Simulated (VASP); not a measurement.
# A VASP study of B2O3 (PBEsol + D3(BJ)): structure first, properties next, part 5 of 7

What structure does B2O3 take at this level, and what are its properties? The start is a cell from a database of measured crystal structures.

VASP 6.6.1; PBEsol with D3(BJ); plane waves and PAW (B, O).

So far, gap on the k-mesh (eV): step 2 (full relaxation (PBEsol + D3(BJ))) 6.39; step 3 (second relaxation) 6.39; step 6 (total and projected DOS (PBEsol + D3(BJ))) 6.37.

### Step 8. Volume scan with PBEsol + D3(BJ)

An equation of state needs energies on both sides of the minimum, all on one mesh and cutoff.

INCAR

```
SYSTEM = B2O3
PREC = Accurate
ENCUT = 520
EDIFF = 1E-06
NELM = 100
ISMEAR = 0
SIGMA = 0.05
LREAL = .FALSE.
ALGO = Normal
GGA = PS
IVDW = 12
NBANDS = 51
LORBIT = 11
LWAVE = .FALSE.
LCHARG = .FALSE.
KPAR = 8
ISIF = 2
```

POSCAR

```
B2O3
1.0
    4.2372537026      0.0000000000      0.0000000000
   -2.1186268513      3.6695693487      0.0000000000
    0.0000000000      0.0000000000      8.0148456213
B O
6 9
Direct
    0.3963102903      0.2396948250      0.2261794203
    0.7603051750      0.1566154653      0.5595127536
    0.8433845347      0.6036897097      0.8928460870
    0.2396948250      0.3963102903      0.7738205797
    0.1566154653      0.7603051750      0.4404872464
    0.6036897097      0.8433845347      0.1071539130
    0.6009926312      0.1586110921      0.1257087708
    0.8413889079      0.4423815392      0.4590421041
    0.5576184608      0.3990073688      0.7923754375
    0.1586110921      0.6009926312      0.8742912292
    0.4423815392      0.8413889079      0.5409578959
    0.3990073688      0.5576184608      0.2076245625
    0.1504456449      0.0000000000      0.3333333333
    0.0000000000      0.1504456449      0.6666666667
    0.8495543551      0.8495543551      0.0000000000
```

KPOINTS

```
Automatic mesh
0
Gamma
6 6 3
0 0 0
```

Potentials, in the order of the species: B and O (PBE family, release 64).

On the command line:

```bash
$ mpirun -np 8 vasp_std
```

Output:

```text
[... set-up lines as in an earlier step ...]
 entering main loop
       N       E                     dE             d eps       ncg     rms          rms(c)
DAV:   1     0.389709331547E+03    0.38971E+03   -0.40403E+04  1734   0.136E+03
DAV:   2    -0.111488095730E+03   -0.50120E+03   -0.48786E+03  2077   0.334E+02
DAV:   3    -0.134645903817E+03   -0.23158E+02   -0.23042E+02  2148   0.723E+01
DAV:   4    -0.134859643109E+03   -0.21374E+00   -0.21355E+00  2172   0.756E+00
DAV:   5    -0.134861844191E+03   -0.22011E-02   -0.22006E-02  2132   0.748E-01    0.216E+01
DAV:   6    -0.125265665231E+03    0.95962E+01   -0.28548E+01  1966   0.247E+01    0.838E+00
DAV:   7    -0.124836566702E+03    0.42910E+00   -0.90152E-01  2108   0.439E+00    0.484E+00
DAV:   8    -0.124709589216E+03    0.12698E+00   -0.41809E-01  2164   0.318E+00    0.503E-01
DAV:   9    -0.124705549250E+03    0.40400E-02   -0.25729E-02  2012   0.809E-01    0.210E-01
DAV:  10    -0.124705986426E+03   -0.43718E-03   -0.29418E-03  2212   0.257E-01    0.656E-02
DAV:  11    -0.124706127381E+03   -0.14095E-03   -0.25957E-04  2140   0.908E-02    0.188E-02
DAV:  12    -0.124706150244E+03   -0.22864E-04   -0.25743E-05  2060   0.253E-02    0.867E-03
DAV:  13    -0.124706156104E+03   -0.58599E-05   -0.72704E-06  1908   0.177E-02    0.242E-03
DAV:  14    -0.124706156197E+03   -0.92874E-07   -0.85921E-07  1356   0.660E-03
   1 F= -.12594215E+03 E0= -.12594215E+03  d E =-.506816E-20
```

Run time: 10 s. Hardware: 8 MPI ranks of Intel Xeon 6975P-C (Granite Rapids), shared host; peak memory 2.5 GiB.

From OUTCAR (step 8):

```text
   ENCUT  =  520.0 eV  38.22 Ry    6.18 a.u.   7.88  7.88 14.90*2*pi/ulx,y,z

   NELECT =      72.0000    total number of electrons

 E-fermi :   1.1274

 k-point     1 :       0.0000    0.0000    0.0000
  band No.  band energies     occupation
    ...
     32      -0.0193      2.00000
     33       0.2319      2.00000
     34       0.2319      2.00000
     35       0.5015      2.00000
     36       0.5029      2.00000
     37       7.5780      0.00000
     38       7.7509      0.00000
     39       7.7509      0.00000
     40       8.7776      0.00000
     41      11.1597      0.00000
    ...

 Edisp (eV)   -1.23599

  Total      13.34338    13.34338     9.61372     0.00000     0.00000     0.00000
  in kB     171.54642   171.54642   123.59680     0.00000     0.00000     0.00000
  external pressure =      155.56 kB  Pullay stress =        0.00 kB

 POSITION                                       TOTAL-FORCE (eV/Angst)
 -----------------------------------------------------------------------------------
      1.17144      0.87958      1.81279         0.016838      0.099227      0.058261
      2.88980      0.57471      4.48441        -0.094352     -0.035032      0.058261
      2.29464      2.21528      7.15602         0.077514     -0.064195      0.058261
      0.17601      1.45429      6.20205         0.077514      0.064195     -0.058261
     -0.94718      2.78999      3.53044         0.016838     -0.099227     -0.058261
      0.77117      3.09486      0.85882        -0.094352      0.035032     -0.058261
      2.21052      0.58203      1.00754         0.275339      0.747516     -0.513671
      2.62794      1.62335      3.67915        -0.785037     -0.135307     -0.513671
      1.51742      1.46419      6.35077         0.509698     -0.612209     -0.513671
     -0.60120      2.20538      7.00731         0.509698      0.612209      0.513671
      0.09189      3.08753      4.33569         0.275339     -0.747516      0.513671
      0.50931      2.04622      1.66408        -0.785037      0.135307      0.513671
      0.63748      0.00000      2.67162        -0.906152     -0.000000      0.000000
     -0.31874      0.55207      5.34323         0.453076     -0.784751      0.000000
      1.79989      3.11750      0.00000         0.453076      0.784751      0.000000
 -----------------------------------------------------------------------------------
    total drift:                               -0.000003     -0.000001      0.000002

  FREE ENERGIE OF THE ION-ELECTRON SYSTEM (eV)
  ---------------------------------------------------
  free  energy   TOTEN  =      -125.9421478823 eV

  energy  without entropy=     -125.9421478823  energy(sigma->0) =     -125.94214788

[... 3 parts as in an earlier step ...]

[... 13 further parts left out ...]
```

The scan keeps the cell's shape and the fractional positions fixed.

This step gave:

| Property | Result |
| --- | --- |
| free energy (TOTEN) | -125.9421 eV |
| Fermi energy | 1.127 eV |
| pressure | 15.56 GPa |
| valence top at k | 0.3333, 0.1667, 0.3333 |
| conduction bottom at k | 0, 0, 0.3333 |
| least direct gap at k | 0.3333, 0, 0.3333 |
| gap on the k-mesh | 6.588 eV |
| least direct gap on the k-mesh | 6.875 eV |

Force by atom:

| atom | x (eV/Å) | y (eV/Å) | z (eV/Å) | size |
| --- | --- | --- | --- | --- |
| B1 | 0.017 | 0.099 | 0.058 | 0.116 |
| B2 | -0.094 | -0.035 | 0.058 | 0.116 |
| B3 | 0.078 | -0.064 | 0.058 | 0.116 |
| B4 | 0.078 | 0.064 | -0.058 | 0.116 |
| B5 | 0.017 | -0.099 | -0.058 | 0.116 |
| B6 | -0.094 | 0.035 | -0.058 | 0.116 |
| O7 | 0.275 | 0.748 | -0.514 | 0.948 |
| O8 | -0.785 | -0.135 | -0.514 | 0.948 |
| O9 | 0.510 | -0.612 | -0.514 | 0.948 |
| O10 | 0.510 | 0.612 | 0.514 | 0.948 |
| O11 | 0.275 | -0.748 | 0.514 | 0.948 |
| O12 | -0.785 | 0.135 | 0.514 | 0.948 |
| O13 | -0.906 | 0.000 | 0.000 | 0.906 |
| O14 | 0.453 | -0.785 | 0.000 | 0.906 |
| O15 | 0.453 | 0.785 | 0.000 | 0.906 |

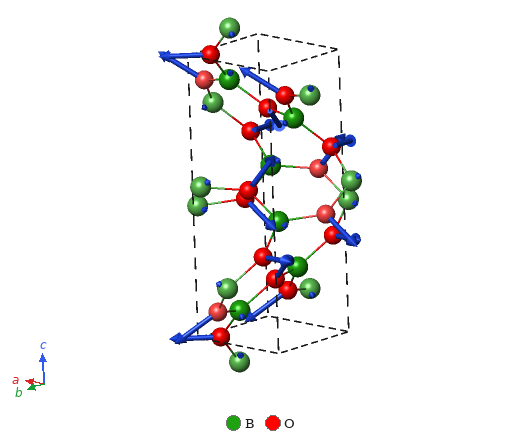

Force as arrows, the longest 0.948 eV/Å. Some periodic images of atoms are drawn too.

The pressure here is 15.56 GPa.

### Step 9. Volume scan with PBEsol + D3(BJ) (run 2)

INCAR is that of step 8.

POSCAR, as its differences from that of step 8:

```diff
@@ -2,5 +2,5 @@
 1.0
-    4.2372537026      0.0000000000      0.0000000000
-   -2.1186268513      3.6695693487      0.0000000000
-    0.0000000000      0.0000000000      8.0148456213
+    4.2670945006      0.0000000000      0.0000000000
+   -2.1335472503      3.6954122379      0.0000000000
+    0.0000000000      0.0000000000      8.0712900558
 B O
```

KPOINTS is that of step 8.

On the command line:

```bash
$ mpirun -np 8 vasp_std
```

Output:

```text
[... set-up lines as in an earlier step ...]
 entering main loop
       N       E                     dE             d eps       ncg     rms          rms(c)
DAV:   1     0.374187792853E+03    0.37419E+03   -0.40228E+04  1734   0.136E+03
DAV:   2    -0.112058162226E+03   -0.48625E+03   -0.47001E+03  2060   0.326E+02
DAV:   3    -0.134597214487E+03   -0.22539E+02   -0.22419E+02  2148   0.712E+01
DAV:   4    -0.134810352245E+03   -0.21314E+00   -0.21295E+00  2188   0.750E+00
DAV:   5    -0.134812574482E+03   -0.22222E-02   -0.22216E-02  2164   0.747E-01    0.212E+01
DAV:   6    -0.125454947258E+03    0.93576E+01   -0.28529E+01  1980   0.245E+01    0.823E+00
DAV:   7    -0.125071322349E+03    0.38362E+00   -0.85564E-01  2116   0.423E+00    0.479E+00
DAV:   8    -0.124950739405E+03    0.12058E+00   -0.39972E-01  2153   0.310E+00    0.499E-01
DAV:   9    -0.124946693087E+03    0.40463E-02   -0.24046E-02  2028   0.781E-01    0.204E-01
DAV:  10    -0.124947181924E+03   -0.48884E-03   -0.30191E-03  2204   0.255E-01    0.656E-02
DAV:  11    -0.124947328379E+03   -0.14645E-03   -0.25240E-04  2188   0.890E-02    0.186E-02
DAV:  12    -0.124947350708E+03   -0.22329E-04   -0.25266E-05  2036   0.250E-02    0.858E-03
DAV:  13    -0.124947356153E+03   -0.54454E-05   -0.74852E-06  1932   0.178E-02    0.245E-03
DAV:  14    -0.124947356232E+03   -0.78790E-07   -0.86316E-07  1356   0.662E-03
   1 F= -.12615770E+03 E0= -.12615770E+03  d E =-.774494E-12
```

Wall time 10 s (8 MPI ranks); peak memory 2.5 GiB.

Parts of OUTCAR (step 9):

```text
   ENCUT  =  520.0 eV  38.22 Ry    6.18 a.u.   7.93  7.93 15.01*2*pi/ulx,y,z

   NELECT =      72.0000    total number of electrons

 E-fermi :   0.8736

 k-point     1 :       0.0000    0.0000    0.0000
  band No.  band energies     occupation
    ...
     32      -0.1641      2.00000
     33       0.0675      2.00000
     34       0.0675      2.00000
     35       0.3498      2.00000
     36       0.3510      2.00000
     37       7.3246      0.00000
     38       7.5100      0.00000
     39       7.5100      0.00000
     40       8.4559      0.00000
     41      10.8311      0.00000
    ...

 Edisp (eV)   -1.21035

  Total       8.65715     8.65715     6.20614    -0.00000     0.00000    -0.00000
  in kB     108.98017   108.98017    78.12567    -0.00000     0.00000    -0.00000
  external pressure =       98.70 kB  Pullay stress =        0.00 kB

 POSITION                                       TOTAL-FORCE (eV/Angst)
 -----------------------------------------------------------------------------------
      1.17969      0.88577      1.82556         0.007962      0.062950      0.035300
      2.91015      0.57876      4.51599        -0.058498     -0.024580      0.035300
      2.31080      2.23088      7.20642         0.050536     -0.038371      0.035300
      0.17725      1.46453      6.24573         0.050536      0.038371     -0.035300
     -0.95385      2.80964      3.55530         0.007962     -0.062950     -0.035300
      0.77660      3.11665      0.86487        -0.058498      0.024580     -0.035300
      2.22609      0.58613      1.01463         0.176337      0.482688     -0.331819
      2.64644      1.63478      3.70506        -0.506188     -0.088632     -0.331819
      1.52811      1.47450      6.39549         0.329852     -0.394056     -0.331819
     -0.60544      2.22092      7.05666         0.329852      0.394056      0.331819
      0.09254      3.10928      4.36623         0.176337     -0.482688      0.331819
      0.51290      2.06063      1.67580        -0.506188      0.088632      0.331819
      0.64197      0.00000      2.69043        -0.585557      0.000000      0.000000
     -0.32098      0.55596      5.38086         0.292778     -0.507107      0.000000
      1.81256      3.13945      0.00000         0.292778      0.507107      0.000000
 -----------------------------------------------------------------------------------
    total drift:                               -0.000002      0.000000      0.000001

  FREE ENERGIE OF THE ION-ELECTRON SYSTEM (eV)
  ---------------------------------------------------
  free  energy   TOTEN  =      -126.1577019610 eV

  energy  without entropy=     -126.1577019610  energy(sigma->0) =     -126.15770196

[... 4 parts as in an earlier step ...]

[... 12 further parts left out ...]
```

This step gave:

```yaml
free_energy_toten: -126.1577 eV
fermi_energy: 0.8736 eV
pressure: 9.870 GPa
gap_on_the_k_mesh: 6.522 eV
least_direct_gap_on_the_k_mesh: 6.801 eV
```

Force by atom:

| atom | x (eV/Å) | y (eV/Å) | z (eV/Å) | size |
| --- | --- | --- | --- | --- |
| B1 | 0.008 | 0.063 | 0.035 | 0.073 |
| B2 | -0.058 | -0.025 | 0.035 | 0.073 |
| B3 | 0.051 | -0.038 | 0.035 | 0.073 |
| B4 | 0.051 | 0.038 | -0.035 | 0.073 |
| B5 | 0.008 | -0.063 | -0.035 | 0.073 |
| B6 | -0.058 | 0.025 | -0.035 | 0.073 |
| O7 | 0.176 | 0.483 | -0.332 | 0.612 |
| O8 | -0.506 | -0.089 | -0.332 | 0.612 |
| O9 | 0.330 | -0.394 | -0.332 | 0.612 |
| O10 | 0.330 | 0.394 | 0.332 | 0.612 |
| O11 | 0.176 | -0.483 | 0.332 | 0.612 |
| O12 | -0.506 | 0.089 | 0.332 | 0.612 |
| O13 | -0.586 | 0.000 | 0.000 | 0.586 |
| O14 | 0.293 | -0.507 | 0.000 | 0.586 |
| O15 | 0.293 | 0.507 | 0.000 | 0.586 |

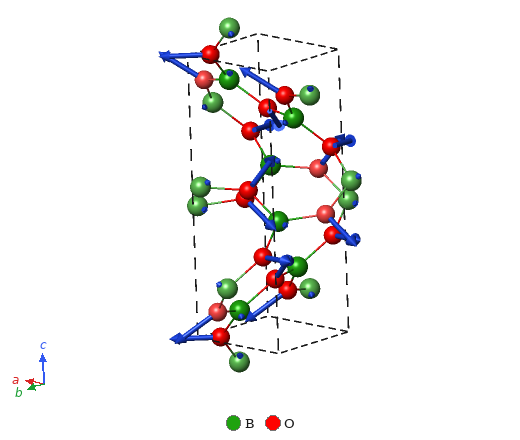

Force as arrows, the longest 0.612 eV/Å. Some periodic images of atoms are drawn too.

The pressure falls from 15.56 to 9.87 GPa.

### Step 10. Volume scan with PBEsol + D3(BJ) (run 3)

INCAR is that of step 9.

POSCAR, as its differences from that of step 9:

```diff
@@ -2,5 +2,5 @@
 1.0
-    4.2670945006      0.0000000000      0.0000000000
-   -2.1335472503      3.6954122379      0.0000000000
-    0.0000000000      0.0000000000      8.0712900558
+    4.2965236685      0.0000000000      0.0000000000
+   -2.1482618342      3.7208986449      0.0000000000
+    0.0000000000      0.0000000000      8.1269558842
 B O
```

KPOINTS is that of step 9.

On the command line:

```bash
$ mpirun -np 8 vasp_std
```

Output:

```text
[... set-up lines as in an earlier step ...]
 entering main loop
       N       E                     dE             d eps       ncg     rms          rms(c)
DAV:   1     0.373980795267E+03    0.37398E+03   -0.39979E+04  1734   0.136E+03
DAV:   2    -0.111087787440E+03   -0.48507E+03   -0.47212E+03  2066   0.325E+02
DAV:   3    -0.134464173215E+03   -0.23376E+02   -0.23239E+02  2132   0.719E+01
DAV:   4    -0.134696154183E+03   -0.23198E+00   -0.23176E+00  2164   0.780E+00
[...]
DAV:  12    -0.125097366037E+03   -0.22192E-04   -0.27146E-05  2036   0.259E-02    0.892E-03
DAV:  13    -0.125097371428E+03   -0.53910E-05   -0.84880E-06  1932   0.194E-02    0.288E-03
DAV:  14    -0.125097371512E+03   -0.83696E-07   -0.10564E-06  1404   0.749E-03
   1 F= -.12628311E+03 E0= -.12628311E+03  d E =-.177403E-16
```

Run time: 10 s. Hardware: 8 MPI ranks; peak memory 2.5 GiB; 78 s of CPU time.

Parts of OUTCAR (step 10):

```text
 Edisp (eV)   -1.18574

  Total       4.22274     4.22274     2.98742     0.00000     0.00000     0.00000
  in kB      52.07291    52.07291    36.83945     0.00000     0.00000     0.00000
  external pressure =       47.00 kB  Pullay stress =        0.00 kB

 POSITION                                       TOTAL-FORCE (eV/Angst)
 -----------------------------------------------------------------------------------
      1.18783      0.89188      1.83815         0.000408      0.028541      0.014002
      2.93022      0.58275      4.54714        -0.024921     -0.013917      0.014002
      2.32674      2.24627      7.25612         0.024513     -0.014624      0.014002
      0.17848      1.47463      6.28881         0.024513      0.014624     -0.014002
     -0.96043      2.82902      3.57982         0.000408     -0.028541     -0.014002
      0.78196      3.13815      0.87084        -0.024921      0.013917     -0.014002
      2.24144      0.59018      1.02163         0.084329      0.235406     -0.162313
      2.66470      1.64606      3.73061        -0.246032     -0.044671     -0.162313
      1.53865      1.48467      6.43960         0.161702     -0.190734     -0.162313
     -0.60961      2.23623      7.10533         0.161702      0.190734      0.162313
      0.09318      3.13072      4.39634         0.084329     -0.235406      0.162313
      0.51643      2.07484      1.68736        -0.246032      0.044671      0.162313
      0.64639      0.00000      2.70899        -0.286913     -0.000000     -0.000000
     -0.32320      0.55979      5.41797         0.143456     -0.248474      0.000000
      1.82507      3.16111      0.00000         0.143456      0.248474      0.000000
 -----------------------------------------------------------------------------------
    total drift:                               -0.000002      0.000001      0.000001

  FREE ENERGIE OF THE ION-ELECTRON SYSTEM (eV)
  ---------------------------------------------------
  free  energy   TOTEN  =      -126.2831073726 eV

  energy  without entropy=     -126.2831073726  energy(sigma->0) =     -126.28310737

[... 1 part as in an earlier step ...]

[... 2 further parts left out ...]
[key lines of the parts left out:]
E-fermi :   0.7629
```

The pressure falls from 9.87 to 4.70 GPa.

The run ends at a pressure of 4.70 GPa, with forces up to 0.30 eV/Å.

### Step 11. Volume scan with PBEsol + D3(BJ) (run 4)

INCAR is that of step 10.

POSCAR, as its differences from that of step 10:

```diff
@@ -2,5 +2,5 @@
 1.0
-    4.2965236685      0.0000000000      0.0000000000
-   -2.1482618342      3.7208986449      0.0000000000
-    0.0000000000      0.0000000000      8.1269558842
+    4.3255551145      0.0000000000      0.0000000000
+   -2.1627775572      3.7460406146      0.0000000000
+    0.0000000000      0.0000000000      8.1818694140
 B O
```

KPOINTS is that of step 10.

On the command line:

```bash
$ mpirun -np 8 vasp_std
```

Output:

```text
[... set-up lines as in an earlier step ...]
 entering main loop
       N       E                     dE             d eps       ncg     rms          rms(c)
[... 14 cycles as in an earlier step ...]
   1 F= -.12632720E+03 E0= -.12632720E+03  d E =-.986905E-13
```

The job ended after 11 s (8 MPI ranks; peak memory 2.4 GiB; 82 s of CPU time).

OUTCAR, selected parts (step 11):

```text
 Edisp (eV)   -1.16210

[... 6 parts as in an earlier step ...]

[... 1 further part left out ...]
[key lines of the parts left out:]
E-fermi :   0.5671
```

The pressure falls from 4.70 to 0.00 GPa.

The run ends at a pressure of 0.00 GPa, with forces up to 0.0093 eV/Å.

### Step 12. Volume scan with PBEsol + D3(BJ) (run 5)

INCAR is that of step 11.

POSCAR, as its differences from that of step 11:

```diff
@@ -2,5 +2,5 @@
 1.0
-    4.3255551145      0.0000000000      0.0000000000
-   -2.1627775572      3.7460406146      0.0000000000
-    0.0000000000      0.0000000000      8.1818694140
+    4.3542020097      0.0000000000      0.0000000000
+   -2.1771010048      3.7708495536      0.0000000000
+    0.0000000000      0.0000000000      8.2360555588
 B O
```

KPOINTS is that of step 11.

On the command line:

```bash
$ mpirun -np 8 vasp_std
```

Output:

```text
[... set-up lines as in an earlier step ...]
 entering main loop
       N       E                     dE             d eps       ncg     rms          rms(c)
DAV:   1     0.374351391746E+03    0.37435E+03   -0.39550E+04  1734   0.135E+03
DAV:   2    -0.110084372382E+03   -0.48444E+03   -0.47089E+03  2091   0.324E+02
DAV:   3    -0.134049380344E+03   -0.23965E+02   -0.23821E+02  2124   0.728E+01
DAV:   4    -0.134298839032E+03   -0.24946E+00   -0.24918E+00  2196   0.804E+00
[...]
DAV:  12    -0.125157066538E+03   -0.23289E-04   -0.32187E-05  2060   0.281E-02    0.927E-03
DAV:  13    -0.125157070814E+03   -0.42754E-05   -0.98051E-06  1972   0.213E-02    0.342E-03
DAV:  14    -0.125157070875E+03   -0.61713E-07   -0.13492E-06  1396   0.805E-03
   1 F= -.12629646E+03 E0= -.12629646E+03  d E =-.719420E-11
```

Run time: 11 s. Hardware: 8 MPI ranks; peak memory 2.5 GiB; 83 s of CPU time.

OUTCAR, selected parts (step 12):

```text
 Edisp (eV)   -1.13939

  Total      -3.94846    -3.94846    -2.93536    -0.00000     0.00000    -0.00000
  in kB     -46.78121   -46.78121   -34.77798    -0.00000     0.00000    -0.00000
  external pressure =      -42.78 kB  Pullay stress =        0.00 kB

 POSITION                                       TOTAL-FORCE (eV/Angst)
 -----------------------------------------------------------------------------------
      1.20378      0.90385      1.86283        -0.011253     -0.035415     -0.024181
      2.96955      0.59057      4.60818         0.036297      0.007962     -0.024181
      2.35797      2.27642      7.35353        -0.025044      0.027453     -0.024181
      0.18087      1.49443      6.37323        -0.025044     -0.027453      0.024181
     -0.97333      2.86700      3.62788        -0.011253      0.035415      0.024181
      0.79245      3.18028      0.88253         0.036297     -0.007962      0.024181
      2.27153      0.59810      1.03534        -0.079702     -0.211409      0.142847
      2.70047      1.66815      3.78070         0.222937      0.036681      0.142847
      1.55930      1.50460      6.52605        -0.143235      0.174729      0.142847
     -0.61780      2.26625      7.20071        -0.143235     -0.174729     -0.142847
      0.09443      3.17275      4.45536        -0.079702      0.211409     -0.142847
      0.52337      2.10270      1.71001         0.222937     -0.036681     -0.142847
      0.65507      0.00000      2.74535         0.250033     -0.000000     -0.000000
     -0.32754      0.56731      5.49070        -0.125017      0.216535     -0.000000
      1.84957      3.20354      0.00000        -0.125017     -0.216535     -0.000000
 -----------------------------------------------------------------------------------
    total drift:                               -0.000026     -0.000041      0.000002

  FREE ENERGIE OF THE ION-ELECTRON SYSTEM (eV)
  ---------------------------------------------------
  free  energy   TOTEN  =      -126.2964582148 eV

  energy  without entropy=     -126.2964582148  energy(sigma->0) =     -126.29645821

[... 1 part as in an earlier step ...]

[... 2 further parts left out ...]
[key lines of the parts left out:]
E-fermi :   0.3953
```

The pressure falls from 0.00 to -4.28 GPa.

The run ends at a pressure of -4.28 GPa, with forces up to 0.27 eV/Å.

(Part 5 of 7 ends here.)

[Lines on the potential files, build, host, timing and source positions are cut from VASP's logs without a mark.]

[Logs are printed without paths, hosts, clocks, repeated set-up lines and the standing remarks that a program may print on its own settings, such as how far it seeks lower states.]

[Hosts, paths, dates, database ids (printed as entryN), source tags and the programs' standing remarks are cut or masked in the printed files.]

[A measured line is paired with the nearest computed mode of its activity, which favours agreement.]

[In band tables of VASP the shares of atoms and orbitals are scaled to a sum of 1 inside the atoms' spheres.]
